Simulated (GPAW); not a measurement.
# The band structure of CdBr₂

A single layer of CdBr₂ with a hexagonal cell, 3.1 Å from its lowest to its highest nuclei, a = 3.985 Å in the plane. These bands were taken from an LDA calculation by GPAW (a plane-wave cutoff of 450 eV). Dots are the computed points. Zero is the top of the valence band.

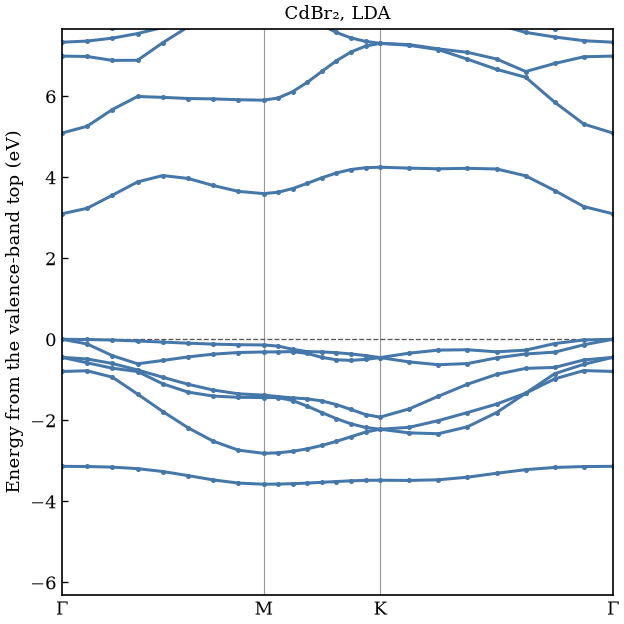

**Where on the path is the highest filled state?** At Γ.

**Where is the bottom of the conduction band?** At Γ.

**Is the gap on this path direct, and how large is it?** Direct, 3.10 eV.

LDA as a rule gives too small a gap, so the measured one is probably larger. The run leaves out spin–orbit coupling, which splits some of these bands by up to a few tenths of an eV.

Wall times in the study that this comes from, which may hold more runs than are used here (GPAW, LDA, CdBr2, 3 atoms, cutoff 450 eV), all on 4 MPI ranks of Arm Neoverse V1, shared host:

| run | k-mesh | wall time |
| --- | --- | --- |
| SCF | 9×9×1 | 7.3 s |
| bands | – | 10 s |

Each time is that of one step. Some steps read the files of earlier runs, which need not all be listed here.
